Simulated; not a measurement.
# Phonons of SiC (Moissanite 3C, F-43m) against volume, part 3 of 3

Aim: how do the optical modes of SiC (Moissanite 3C, F-43m) move with volume?

DFT LDA, scalar-relativistic, plane waves, PAW; PAW set soft_1.

So far, mean static dielectric tensor (ions relaxed, fixed cell): step 4 (zone-centre response at rest) 10.3; step 6 (volume ratio 1.06) 10.6.

### Step 8. Zone-centre modes of the member: 0.9 times the volume at rest

The zone-centre modes follow for 0.9 times the volume at rest, with the response to a field.

input.yaml reads:

```yaml
crystal:
  lattice:
    - [0.0, 2.0898347252, 2.0898347252]
    - [2.0898347252, 0.0, 2.0898347252]
    - [2.0898347252, 2.0898347252, 0.0]
  atoms:
    - { symbol: C, position: [0.75, 0.75, 0.75] }
    - { symbol: Si, position: [0.0, 0.0, 0.0] }
kpoints:
  mp_grid: { grid: [12, 12, 12] }
hamiltonian:
  xc: lda
  pseudopotentials: { kind: paw, paw: { folder: soft_1 }, xc_functional: pbe }
scf:
  occupations: { method: fixed }
output:
  eigenvalues: true
phonons:
  method: dfpt
  dielectric: true
  rigid_motions: translations
```

On the command line:

```
$ dft run input.yaml --threads 4 --pin off --max-ram 10240MiB --backend cpu --events-out ev --progress --plain --runs-dir out
```

Numbers of over 12 decimals in the logs are rounded to 6 here.

Output:

```text
[...]
Crystal: 2 atoms, lattice volume = 18.254 Å³
Basis set: ecut = 420 eV, 339 PW (Γ), exchange–correlation on 40×40×40 points (8 copies of the dense FFT grid, shifted against one another)
Bands: 8, of which v1, the nominal top of the filled ones, is band 4 counted from 1 (3 counted from 0)
Symmetry: 24 space group operations
k-points: 280 of 1728 (irreducible under 4 space group operations, time reversal used)
[...]
optical modes at Γ + LO–TO along q̂ = [1.0000, 0.0000, 0.0000]:
      ω (cm⁻¹)  modes    IR ((D/Å)²/amu)
[...]
optical modes at Γ + LO–TO along q̂ = [0.0000, 1.0000, 0.0000]:
      ω (cm⁻¹)  modes    IR ((D/Å)²/amu)
        899.03      2            43.1190
       1088.13      1            21.5595
  optical modes at Γ + LO–TO along q̂ = [0.0000, 0.0000, 1.0000]:
      ω (cm⁻¹)  modes    IR ((D/Å)²/amu)
        899.03      2            43.1190
       1088.13      1            21.5595
[key lines of the parts left out:]
SCF converged after 8 iterations
Free energy (F): -852.032716 eV
Fermi energy:    10.893901 eV
```

The job ended after 9.4 s (4 threads of Arm Neoverse V1, shared host; peak memory 0.48 GiB; 34 s of CPU time).

Numbers from this step:

```yaml
sum_rule_residual_before_enforcement: 3.93e-5 eV/Å²
miss_of_the_charge_sum_rule: 3.66e-4 e
estimated_error_of_the_dielectric_tensor: 0.01804
estimated_error_of_the_born_charges: 0.009172 e
highest_optical_mode_at_the_zone_centre_no_lo_to_term: 899.0 cm⁻¹
lowest_optical_zone_centre_mode: 899.0 cm⁻¹
mean_high_frequency_dielectric_constant: 6.704
largest_born_charge_third_of_the_trace: -2.804 e
mean_static_dielectric_constant: 9.820
top_of_the_zone_centre_spectrum_with_the_field: 1088 cm⁻¹
```

Without the LO-TO term. Patterns of degenerate modes are one choice out of their space. Modes at Γ, with each element's share of the kinetic energy:

| mode | frequency (cm⁻¹) | symmetry | C % | Si % |
| --- | --- | --- | --- | --- |
| 1 | 0.0 | acoustic | 30 | 70 |
| 2 | 0.0 | acoustic | 30 | 70 |
| 3 | 0.0 | acoustic | 30 | 70 |
| 4 | 899.0 | T2 | 70 | 30 |
| 5 | 899.0 | T2 | 70 | 30 |
| 6 | 899.0 | T2 | 70 | 30 |

Transverse modes. Infrared lines, with heights relative to the strongest:

| position (cm⁻¹) | label | relative intensity |
| --- | --- | --- |
| 899 | T2 | 100 |

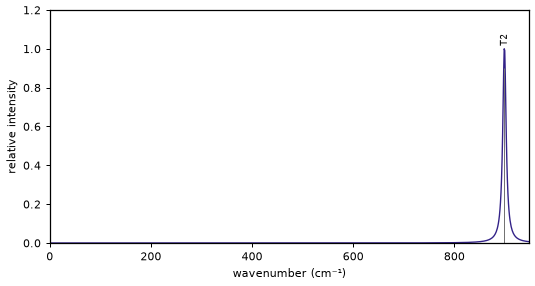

The infrared spectrum, broadened with Lorentzians of width 8 cm⁻¹; bars mark the lines.

The optical mode without the LO-TO term lies at 899.0 cm⁻¹.

Between step 4 and this run (volume ratio 0.9) the value for the mean static dielectric tensor (ions relaxed, fixed cell) moves from 10.3 to 9.82 (-5 %).

### Step 9. The series together

The members are set side by side, also those not shown above.

Each row is one cell with its response, relaxed at fixed volume as far as symmetry leaves anything free; energies are extrapolated to zero smearing, and E0 is that at rest; shape and atoms are relaxed in each cell where symmetry leaves them free. State of the crystal along the series:

| volume ratio | V (Å³/atom) | pressure (GPa) | E - E0 (meV/atom) | gap on mesh (eV) | ε∞ | ε0 | largest Born charge in size, a third of the trace (e) | top mode with the field, highest of q along x, y and z (cm⁻¹) |
| --- | --- | --- | --- | --- | --- | --- | --- | --- |
| 0.9 | 9.127 | 29.65 | 86.21 | 1.202 | 6.704 | 9.82 | 2.804 | 1088 |
| 0.92 | 9.33 | 22.5 | 53.27 | 1.224 | 6.742 | 9.912 | 2.789 | 1064 |
| 0.94 | 9.533 | 16.03 | 28.97 | 1.244 | 6.782 | 10.01 | 2.775 | 1040 |
| 0.96 | 9.736 | 10.16 | 12.44 | 1.263 | 6.826 | 10.1 | 2.76 | 1017 |
| 0.98 | 9.938 | 4.831 | 3.022 | 1.283 | 6.872 | 10.2 | 2.746 | 994.7 |
| 0.99 | 10.04 | 2.356 | 0.7459 | 1.292 | 6.896 | 10.25 | 2.739 | 983.9 |
| 1 | 10.14 | -4.45e-5 | 0 | 1.301 | 6.92 | 10.3 | 2.731 | 973.3 |
| 1.02 | 10.34 | -4.382 | 2.826 | 1.317 | 6.972 | 10.4 | 2.717 | 952.7 |
| 1.04 | 10.55 | -8.358 | 10.93 | 1.333 | 7.027 | 10.51 | 2.702 | 932.8 |
| 1.06 | 10.75 | -11.96 | 23.82 | 1.348 | 7.084 | 10.61 | 2.688 | 913.5 |

Without the LO-TO term; each mode is tracked from rest by its pattern, and modes that stay within 0.3 cm⁻¹ of each other stand once; shape and atoms are relaxed in each cell where symmetry leaves them free. Optical modes along the series:

| V (Å³/atom) | mode 4 T2 (cm⁻¹) |
| --- | --- |
| 9.127 | 899 |
| 9.33 | 877 |
| 9.533 | 856 |
| 9.736 | 835.8 |
| 9.938 | 816.4 |
| 10.04 | 807 |
| 10.14 | 797.8 |
| 10.34 | 780 |
| 10.55 | 762.8 |
| 10.75 | 746.4 |

From cubic fits (parabolas where under five rows exist) of ln ω and P against ln V through the rows within about 4 % of rest: γ = −d ln ω / d ln V and dω/dP = γ ω / B. Slopes at rest:

| mode | fitted frequency at rest (cm⁻¹) | Grüneisen parameter γ | dω/dP (cm⁻¹/GPa) |
| --- | --- | --- | --- |
| mode 4 T2 | 797.8 | 1.14 | 3.96 |
| longitudinal mode | 973.3 | 1.08 | 4.56 |

### Step 10. Summary of results

| Property | Result |
| --- | --- |
| members | 10 |
| highest optical mode at the zone centre (no LO-TO term), at rest | 797.8 cm⁻¹ |
| bulk modulus at rest | 230 GPa |
| mode 4 T2, γ | 1.14 |
| longitudinal mode, γ | 1.08 |

**Reading.** The series spans -12.0 to 29.6 GPa, and the slope at rest gives a bulk modulus of 230 GPa. The transverse optical mode has γ = 1.14 and moves by 4.0 cm⁻¹ for each GPa, the longitudinal one has γ = 1.08 and moves by 4.6. ε∞ is 6.92 at rest, with d ln ε∞ / d ln V = 0.36. One k mesh and one cutoff serve the ground states and modes of all volumes; the field response picks its own mesh. These are harmonic frequencies at zero temperature: anharmonic shifts, linewidths and thermal expansion are left out. The PAW files were made for PBE; the program adapts parts of them to the functional of the run, but their partial waves stay those of PBE, an approximation that was not tested in this session. Only the zone centre was solved, so an instability at another wavevector cannot show here.

[Logs are printed without paths, hosts, clocks, repeated set-up lines and the standing remarks that a program may print on its own settings, such as how far it seeks lower states.]

[Hosts, paths, dates, database ids (printed as entryN), source tags and the programs' standing remarks are cut or masked in the printed files.]
